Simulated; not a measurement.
# NiO2: properties at the relaxed cell, part 3 of 4

This session takes NiO2 and sets out to compute bands, density of states and charges, locate the band edges and the effective masses and compare with the cell as listed.

DFT PBE+U+D3(BJ), scalar-relativistic, plane waves, PAW.

## Step 7: Atoms relaxed in the listed cell

input.yaml reads:

```yaml
crystal:
  lattice:
    - [2.4377, -1.40705, 0.0]
    - [2.4377, 1.40705, 0.0]
    - [-1.60732, 0.0, 4.52531]
  atoms:
    - { symbol: Ni, position: [0.0, 0.0, 0.0] }
    - { symbol: O, position: [0.738, 0.738, 0.231] }
    - { symbol: O, position: [0.262, 0.262, 0.769] }
basis:
  ecutwfc: 420
kpoints:
  mp_grid: { grid: [12, 12, 6] }
hamiltonian:
  xc: pbe
  dispersion: d3bj
  hubbard: { sites: [{ species: Ni, l: d, u_eff: 6.2 }] }
scf:
  occupations: { method: gaussian, width: 0.02 }
output:
  forces: true
  stress: true
  eigenvalues: true
  write_density: true
  write_potential: true
  elf: true
  volumetric_format: npy
relax:
  adjacent_minimum: "off"
  f_tol: 0.01
  max_steps: 40
```

Launch:

```
$ dft run input.yaml --threads 1 --pin off --max-ram 2560MiB --backend cpu --events-out ev --progress --plain --runs-dir out
```

Log:

```text
Warning: output.stress: scf.convergence.dr2_threshold = 1e-7 eV (the SCF's general default) is looser than the 3e-10 eV advised for a printed stress (1e-10 eV for each atom of the cell: 3). What an SCF threshold leaves in a stress goes as its square root, and in the free energy as the threshold itself, and one threshold admits the most on a small cell: of the crystals measured, under no hybrid functional and no lock of the moments, on runs that ended without the residual-converged pass, on stresses that held no estimate of that error, the worst erred by over 100 MPa in a component at 1e-7 eV an atom and by under 5 at 1e-10. Every solve of this run answers to scf.convergence.dr2_threshold, and the tensor of one is reported: a single SCF on the reported geometry and on this run's grids (its basis.xc_grid and basis.ecutrho_ratio typed), with scf.convergence.dr2_threshold at 3e-10 eV or tighter, prints it and tightens no other solve. Else set scf.convergence.dr2_threshold to 3e-10 eV or tighter. The threshold is an SCF's pass mark: one that does not reach it within its budget of iterations ends unconverged, or closes short of it on a stop that the run arms, and scf.convergence.dr2_threshold's page says what that costs each kind of run
Warning: RAYON_NUM_THREADS=1 ignored (pool sized by the plan → 1); use --threads N
Ni: projections on atomic orbitals take those of the free atom [Ne] 3s2 3p6 3d8 4s2, of charge +0.00 (hamiltonian.pseudopotentials.projection_atoms); the dataset's partial waves leave at most 1.6e-6 of an orbital's norm unspanned inside its sphere
O: projections on atomic orbitals take those of the free atom [He] 2s2 2p4, of charge +0.00 (hamiltonian.pseudopotentials.projection_atoms); the dataset's partial waves leave at most 1.9e-8 of an orbital's norm unspanned inside its sphere
Engine: dft, x86_64-unknown-linux-gnu
Pseudopotentials: kind: paw
Pseudopotential: Ni, paw, valence charge 18, recommended cutoff 420 eV (normal), Ni.paw
Pseudopotential: O, paw, valence charge 6, recommended cutoff 420 eV (normal), O.paw
Functional definition: PBE
  parameter kappa = 0.804
  parameter beta = 0.06672455060314922
  exchange = pbe_x(kappa = kappa, mu = beta*pi^2/3)
  correlation = pbe_c(beta = beta)
Crystal: 3 atoms, lattice volume = 31.043 Å³
Basis set: ecut = 420 eV, 613 PW (Γ), exchange–correlation on 40×40×72 points (8 copies of the dense FFT grid, shifted against one another)
Bands: 19, of which v1, the nominal top of the filled ones, is band 15 counted from 1 (14 counted from 0)
Symmetry: 4 space group operations
Space group: C2/m (ITA 12), of the structure as read, at distance tolerance 3.1e-5 Å
k-points: 242 of 864
Non-local potential: Ni, projectors of the file, l = 0: 3, l = 1: 2, l = 2: 3, l = 3: 1
Non-local potential: O, projectors of the file, l = 0: 2, l = 1: 2, l = 2: 1
PAW form: soft (Blöchl's): semilocal exchange-correlation on the pseudo side does not see the compensation charge
PAW one-centre angular grid: Ni, 590 points (default); XC on 64 Gauss nodes
PAW one-centre angular grid: O, 110 points (default); XC on 64 Gauss nodes
Initial density: superposition of atomic densities (chi_scale 0.1, normalization cell, long waves of neutral atoms under a Hubbard term (reshape's long-wave potential 0.20 eV rms, cloud 1.90 Å wide))
Initial wavefunctions: pseudopotential atomic-orbital guess
Functional: x = pbe(κ = 0.804, μ = 0.2195149727645171), c = pbe(β = 0.06672455060314922)
SCF iter   1: F=—  HF=-6975.142829 eV  |F-HF|=—  |Δ(HF+E_count)|=         —  Δρ=4.37e-1  dr2=5.09e1  ethr=3.10e-3  ⟨swp⟩=5.3  Hψ=19665  notcnv=0
preconditioner: auto → LDOS  [metal: Δε(μ)=0.006 eV  Ē_g=13.731 eV  σ=0.020 eV  W_gap=0.18  n_scr=8 (ndim 8)  ℏωp=31.3 eV  f_vac=0.075  D(μ)=1.90/eV (n_scr^D=22)  β→1.0]
SCF iter   2: F=—  HF=-7071.762810 eV  |F-HF|=—  |Δ(HF+E_count)|=    9.66e1  Δρ=1.68e0  dr2=6.37e2  ethr=3.10e-3  ⟨swp⟩=12.0  Hψ=24277  notcnv=0  defer=232  recentre
SCF iter   3: F=—  HF=-6968.369545 eV  |F-HF|=—  |Δ(HF+E_count)|=    1.03e2  Δρ=1.31e-1  dr2=2.14e0  ethr=3.10e-3  ⟨swp⟩=6.4  Hψ=20315  notcnv=0  defer=31
SCF iter   4: F=—  HF=-6968.791644 eV  |F-HF|=—  |Δ(HF+E_count)|=   4.22e-1  Δρ=2.71e-2  dr2=1.82e-1  ethr=3.10e-3  ⟨swp⟩=3.9  Hψ=12069  notcnv=0  defer=3
SCF iter   5: F=—  HF=-6968.866534 eV  |F-HF|=—  |Δ(HF+E_count)|=   7.49e-2  Δρ=4.45e-2  dr2=4.10e-1  ethr=6.08e-4  ⟨swp⟩=3.8  Hψ=9961  notcnv=0  defer=3
SCF iter   6: F=—  HF=-6968.818353 eV  |F-HF|=—  |Δ(HF+E_count)|=   4.82e-2  Δρ=1.23e-2  dr2=3.07e-2  ethr=6.08e-4  ⟨swp⟩=3.1  Hψ=8263  notcnv=0
SCF iter   7: F=—  HF=-6968.818817 eV  |F-HF|=—  |Δ(HF+E_count)|=   4.64e-4  Δρ=8.88e-3  dr2=1.46e-2  ethr=1.02e-4  ⟨swp⟩=2.0  Hψ=7496  notcnv=0
SCF iter   8: F=—  HF=-6968.819747 eV  |F-HF|=—  |Δ(HF+E_count)|=   9.30e-4  Δρ=1.29e-3  dr2=5.24e-4  ethr=4.86e-5  ⟨swp⟩=4.1  Hψ=7980  notcnv=0  defer=4
SCF iter   9: F=—  HF=-6968.819722 eV  |F-HF|=—  |Δ(HF+E_count)|=   2.42e-5  Δρ=1.04e-3  dr2=1.85e-4  ethr=1.75e-6  ⟨swp⟩=2.3  Hψ=6258  notcnv=0
SCF iter  10: F=—  HF=-6968.819743 eV  |F-HF|=—  |Δ(HF+E_count)|=   2.04e-5  Δρ=2.02e-4  dr2=5.70e-6  ethr=6.15e-7  ⟨swp⟩=2.6  Hψ=6894  notcnv=0
SCF iter  11: F=-6968.819745 eV  HF=-6968.819745 eV  |F-HF|=3.44e-8  |Δ(HF+E_count)|=   1.66e-6  Δρ=2.22e-5  dr2=6.80e-8  ethr=8.33e-9  ⟨swp⟩=12.3  Hψ=46970  notcnv=0
SCF 1 converged in 11 iterations: F = -6968.819745 eV  dr2 = 6.80e-8
relax step   1: F+E_penalty+E_count = -6968.81974455 eV  Δ(F+E_penalty+E_count) = +0.000e0 eV  max|allowed force component| = 1.544e0 eV/Å  Δτ_max = 0.0000 Å  (11 SCF iters, dr2 threshold 2.50e-6 eV, accepted)
Initial density: handed on by an earlier stage of this run
Initial wavefunctions: those handed on with the density
iter 1 solved again at ethr=4.74e-4 eV; its pass at ethr=3.10e-3 eV (dr2=1.42e-1 eV) is discarded
SCF iter   1: F=—  HF=-6968.951215 eV  |F-HF|=—  |Δ(HF+E_count)|=         —  Δρ=2.48e-2  dr2=1.42e-1  ethr=4.74e-4  ⟨swp⟩=1.0  Hψ=18233  notcnv=0
preconditioner: auto → none  [insulator: Δε(μ)=1.345 eV  Ē_g=13.212 eV  σ=0.020 eV  W_gap=1.00  n_scr=8 (ndim 8)  ℏωp=31.3 eV  f_vac=0.170  D(μ)=0.00/eV (n_scr^D=0)  ε∞_Penn≈6.6]
SCF iter   2: F=—  HF=-6969.102125 eV  |F-HF|=—  |Δ(HF+E_count)|=   1.51e-1  Δρ=8.25e-2  dr2=1.66e0  ethr=4.74e-4  ⟨swp⟩=4.0  Hψ=10124  notcnv=0  recentre
SCF iter   3: F=—  HF=-6968.936785 eV  |F-HF|=—  |Δ(HF+E_count)|=   1.65e-1  Δρ=8.74e-3  dr2=1.29e-2  ethr=4.74e-4  ⟨swp⟩=3.0  Hψ=9923  notcnv=0
SCF iter   4: F=—  HF=-6968.936058 eV  |F-HF|=—  |Δ(HF+E_count)|=   7.28e-4  Δρ=2.02e-3  dr2=2.42e-4  ethr=4.30e-5  ⟨swp⟩=2.1  Hψ=6261  notcnv=0
SCF iter   5: F=—  HF=-6968.936277 eV  |F-HF|=—  |Δ(HF+E_count)|=   2.19e-4  Δρ=3.68e-4  dr2=1.51e-5  ethr=8.07e-7  ⟨swp⟩=2.6  Hψ=8400  notcnv=0
SCF iter   6: F=—  HF=-6968.936282 eV  |F-HF|=—  |Δ(HF+E_count)|=   5.31e-6  Δρ=1.48e-4  dr2=3.06e-6  ethr=5.05e-8  ⟨swp⟩=12.1  Hψ=44127  notcnv=0
SCF iter   7: F=-6968.936283 eV  HF=-6968.936284 eV  |F-HF|=2.32e-7  |Δ(HF+E_count)|=   1.23e-6  Δρ=4.91e-5  dr2=4.35e-7  ethr=1.02e-8  ⟨swp⟩=10.3  Hψ=36228  notcnv=0
SCF 2 converged in 7 iterations: F = -6968.936283 eV  dr2 = 4.35e-7
relax step   2: F+E_penalty+E_count = -6968.93628327 eV  Δ(F+E_penalty+E_count) = -1.165e-1 eV  max|allowed force component| = 7.908e-1 eV/Å  Δτ_max = 0.0488 Å  (7 SCF iters, dr2 threshold 1.00e-4 eV, accepted)
iter 1 solved again at ethr=3.98e-4 eV; its pass at ethr=3.10e-3 eV (dr2=1.19e-1 eV) is discarded
SCF iter   1: F=—  HF=-6968.987996 eV  |F-HF|=—  |Δ(HF+E_count)|=         —  Δρ=2.32e-2  dr2=1.20e-1  ethr=3.98e-4  ⟨swp⟩=1.0  Hψ=18335  notcnv=0
preconditioner: auto → none  [insulator: Δε(μ)=1.479 eV  Ē_g=13.444 eV  σ=0.020 eV  W_gap=1.00  n_scr=8 (ndim 8)  ℏωp=31.3 eV  f_vac=0.190  D(μ)=0.00/eV (n_scr^D=0)  ε∞_Penn≈6.4]
SCF iter   2: F=—  HF=-6969.103694 eV  |F-HF|=—  |Δ(HF+E_count)|=   1.16e-1  Δρ=7.21e-2  dr2=1.24e0  ethr=3.98e-4  ⟨swp⟩=3.9  Hψ=9925  notcnv=0  recentre
SCF iter   3: F=—  HF=-6968.975493 eV  |F-HF|=—  |Δ(HF+E_count)|=   1.28e-1  Δρ=8.88e-3  dr2=1.28e-2  ethr=3.98e-4  ⟨swp⟩=3.0  Hψ=9954  notcnv=0
SCF iter   4: F=—  HF=-6968.974791 eV  |F-HF|=—  |Δ(HF+E_count)|=   7.02e-4  Δρ=2.05e-3  dr2=2.61e-4  ethr=4.26e-5  ⟨swp⟩=2.0  Hψ=6275  notcnv=0
SCF iter   5: F=—  HF=-6968.975025 eV  |F-HF|=—  |Δ(HF+E_count)|=   2.34e-4  Δρ=3.51e-4  dr2=1.13e-5  ethr=8.70e-7  ⟨swp⟩=2.7  Hψ=8635  notcnv=0
SCF iter   6: F=—  HF=-6968.975031 eV  |F-HF|=—  |Δ(HF+E_count)|=   5.90e-6  Δρ=1.44e-4  dr2=2.60e-6  ethr=3.75e-8  ⟨swp⟩=12.1  Hψ=43945  notcnv=0
SCF iter   7: F=-6968.975032 eV  HF=-6968.975033 eV  |F-HF|=1.78e-7  |Δ(HF+E_count)|=   1.56e-6  Δρ=4.43e-5  dr2=3.47e-7  ethr=8.66e-9  ⟨swp⟩=10.2  Hψ=35913  notcnv=0
SCF 3 converged in 7 iterations: F = -6968.975032 eV  dr2 = 3.47e-7
relax step   3: F+E_penalty+E_count = -6968.97503246 eV  Δ(F+E_penalty+E_count) = -3.875e-2 eV  max|allowed force component| = 3.851e-2 eV/Å  Δτ_max = 0.0500 Å  (7 SCF iters, dr2 threshold 3.91e-5 eV, accepted)
iter 1 solved again at ethr=1.16e-9 eV; its pass at ethr=3.10e-3 eV (dr2=3.47e-7 eV) is discarded
SCF iter   1: F=—  HF=-6968.975033 eV  |F-HF|=—  |Δ(HF+E_count)|=         —  Δρ=4.43e-5  dr2=3.47e-7  ethr=1.16e-9  ⟨swp⟩=1.0  Hψ=15008  notcnv=0
preconditioner: auto → none  [insulator: Δε(μ)=1.344 eV  Ē_g=13.447 eV  σ=0.020 eV  W_gap=1.00  n_scr=8 (ndim 8)  ℏωp=31.3 eV  f_vac=0.190  D(μ)=0.00/eV (n_scr^D=0)  ε∞_Penn≈6.4]
SCF iter   2: F=—  HF=-6968.975033 eV  |F-HF|=—  |Δ(HF+E_count)|=   4.13e-7  Δρ=1.22e-4  dr2=3.42e-6  ethr=1.16e-9  ⟨swp⟩=2.0  Hψ=7978  notcnv=0  recentre
SCF iter   3: F=-6968.975033 eV  HF=-6968.975033 eV  |F-HF|=2.05e-8  |Δ(HF+E_count)|=   3.63e-7  Δρ=2.55e-5  dr2=9.80e-8  ethr=3.33e-10  ⟨swp⟩=7.0  Hψ=32870  notcnv=0
SCF 4 converged in 3 iterations: F = -6968.975033 eV  dr2 = 9.80e-8
relax step   4: F+E_penalty+E_count = -6968.97503266 eV  Δ(F+E_penalty+E_count) = -2.078e-7 eV  max|allowed force component| = 3.847e-2 eV/Å  Δτ_max = 0.0000 Å  (3 SCF iters, accepted)
SCF iter   1: F=—  HF=-6968.975226 eV  |F-HF|=—  |Δ(HF+E_count)|=         —  Δρ=1.06e-3  dr2=2.33e-4  ethr=1.67e-5  ⟨swp⟩=2.2  Hψ=9489  notcnv=0
preconditioner: auto → none  [insulator: Δε(μ)=1.327 eV  Ē_g=13.438 eV  σ=0.020 eV  W_gap=1.00  n_scr=8 (ndim 8)  ℏωp=31.3 eV  f_vac=0.189  D(μ)=0.00/eV (n_scr^D=0)  ε∞_Penn≈6.4]
SCF iter   2: F=—  HF=-6968.975449 eV  |F-HF|=—  |Δ(HF+E_count)|=   2.23e-4  Δρ=3.13e-3  dr2=2.34e-3  ethr=7.77e-7  ⟨swp⟩=2.0  Hψ=9061  notcnv=0
SCF iter   3: F=—  HF=-6968.975208 eV  |F-HF|=—  |Δ(HF+E_count)|=   2.41e-4  Δρ=3.38e-4  dr2=1.62e-5  ethr=7.77e-7  ⟨swp⟩=2.0  Hψ=7260  notcnv=0
SCF iter   4: F=—  HF=-6968.975204 eV  |F-HF|=—  |Δ(HF+E_count)|=   3.35e-6  Δρ=9.14e-5  dr2=4.80e-7  ethr=5.40e-8  ⟨swp⟩=2.3  Hψ=6643  notcnv=0
SCF iter   5: F=-6968.975205 eV  HF=-6968.975205 eV  |F-HF|=1.69e-8  |Δ(HF+E_count)|=   5.59e-7  Δρ=2.01e-5  dr2=3.42e-8  ethr=3.33e-10  ⟨swp⟩=10.0  Hψ=35593  notcnv=0
SCF 5 converged in 5 iterations: F = -6968.975205 eV  dr2 = 3.42e-8
relax step   5: F+E_penalty+E_count = -6968.97520498 eV  Δ(F+E_penalty+E_count) = -1.723e-4 eV  max|allowed force component| = 7.130e-4 eV/Å  Δτ_max = 0.0032 Å  (5 SCF iters, accepted)
SCF converged after 5 iterations
Free energy (F): -6968.975205 eV
Harris-Foulkes:  -6968.975205 eV  (|F-HF|=1.69e-8)
Internal energy: -6968.975205 eV  (E = F + TS)
E sigma→0 (E₀):  -6968.975205 eV
Fermi energy:    7.604218 eV
--- Per-component energies (eV) ---
  E_band       = -512.753925
  E_kinetic    = 623.453266
  E_local      = -5925.218744  (includes V_loc(G=0)·N_el)
  E_nonlocal   = 723.955238
  E_hartree    = 2478.820910
  E_xc         = -230.721713
  E_vxc        = -295.469873  (∫ρ·V_xc dr)
  E_hubbard    = 3.165750  (on-site DFT+U / exact-exchange correction)
  E_vhub       = -19.074619  (the Hubbard potential's part of the band-sum identity)
  E_paw        = -1935.555802  (= ΣΔE_a)
  E_vpaw       = -578.035523  (= ΣTr[D̂ρ^β])
  E_aug_tail   = 0.004826  (compensation charges beyond the density's cutoff)
  E_ewald      = -2706.410814
  E_disp       = -0.468123  (pairwise vdW)
  E_smearing   = -0.000000  (= −TS)
  E_closure    = -0.000000  (closes the sum)
  Σ components = -6968.975205   (vs F -6968.975205, Δ=0.00e0)
--- Forces (eV/Å), atoms counted from 1 ---
  atom   1  Ni     0.00000000     0.00000000     0.00000000
  atom   2  O      0.00071298     0.00000000     0.00033811
  atom   3  O     -0.00071298    -0.00000000    -0.00033811
  max |Σ_I F_I| component: 0.00e0 eV/Å
--- Stress (GPa, compression-positive) ---
       -1.062760       0.000000      -0.015874
        0.000000      -0.979903       0.000000
       -0.015977       0.000000      -0.191099
  P = ⅓ Tr σ = -0.7446 GPa (-7.446 kbar)
--- Band table (eV; the first three rows and the last of 242) ---
  k-point 0: bands = ["-96.4497", "-56.8974", "-56.8969", "-56.6011", "-12.1085", "-9.6905", "0.3834", "1.3221", "1.3240", "3.2210", "3.2213", "5.5297", "6.3625", "6.3662", "6.7907", "9.5218", "9.5233", "15.1228", "18.4858"]
  k-point 1: bands = ["-96.4497", "-56.8973", "-56.8969", "-56.6011", "-12.0763", "-9.7491", "0.5103", "1.3231", "1.3251", "3.2250", "3.2252", "5.5017", "6.3485", "6.3508", "6.6008", "9.5302", "9.5307", "15.4664", "18.4184"]
  k-point 2: bands = ["-96.4498", "-56.8973", "-56.8969", "-56.6011", "-12.0073", "-9.8695", "0.7830", "1.3252", "1.3276", "3.2332", "3.2333", "5.4233", "6.2379", "6.3190", "6.3194", "9.5458", "9.5472", "16.3204", "18.0948"]
  k-point 241: bands = ["-96.4455", "-56.9448", "-56.9084", "-56.5942", "-10.2068", "-10.2068", "-0.0830", "2.1999", "2.2139", "2.9744", "3.3573", "3.9474", "4.7936", "5.1169", "5.4412", "8.7127", "9.3821", "20.3232", "20.7384"]
Occupation matrices written to <dir>
--- Relaxed structure (5 steps of the walk, 5 accepted, 0 SCFs on fresh bases) ---
  F+E_penalty+E_count = -6968.97520498 eV   max|allowed force component| = 7.130e-4 eV/Å
  atoms:
    - { symbol: Ni, position: [-1.6850498477257078e-19, -1.6850498477257078e-19, -5.111173896673913e-19] }
    - { symbol: O, position: [0.7360617920301421, 0.7360617920301421, 0.21042870853341256] }
    - { symbol: O, position: [0.263938207969858, 0.263938207969858, 0.7895712914665873] }
```

Wall time 32 s (1 thread of Intel Xeon 6975P-C (Granite Rapids), shared host); peak memory 0.54 GiB.

Step by step:

```csv
step,E - E(step 1) (eV/cell),largest force component (eV/Å)
1,0.0000,1.5441
2,-0.1165,0.7908
3,-0.1553,0.0385
4,-0.1553,0.0385
5,-0.1555,0.0007
```

Step 1 is the start.

The maps below are laid out on this run's own conventional cell (a, b, c = 4.875, 2.814, 4.802 Å).

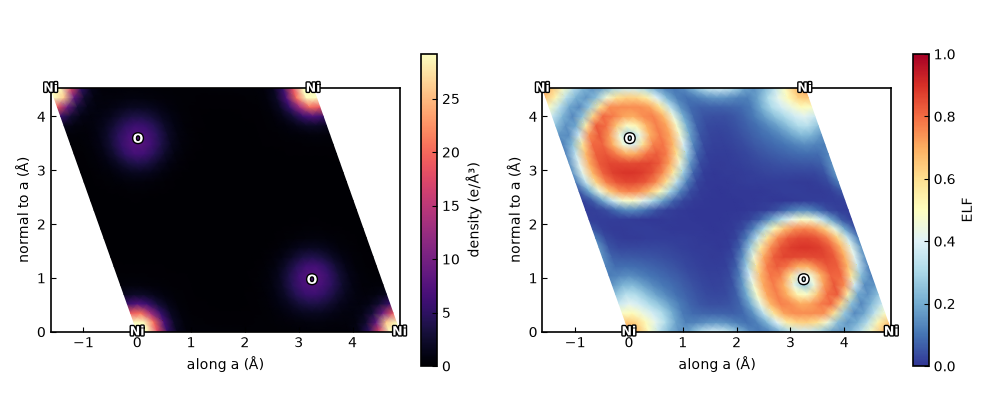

Density (left) and ELF (right) in a lattice plane of the grid's cell (edges 4.88 and 4.80 Å, at 0.000 of the third edge), which holds Ni and O. Only atoms in the plane are labelled; the density scale stops at 29.18 e/Å³. Both are smooth fields of the valence electrons: close to the nuclei they are not physical.

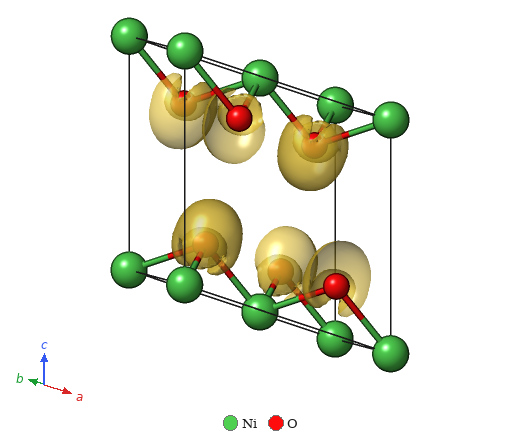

Surface of ELF = 0.78, drawn in one cell.

Outside the cores ELF peaks at 0.89 beside O, off the lines to its neighbours, 0.6 Å from O; 0.84 in the shell around O, 0.6 Å from O.

(Part 3 of 4 ends here.)
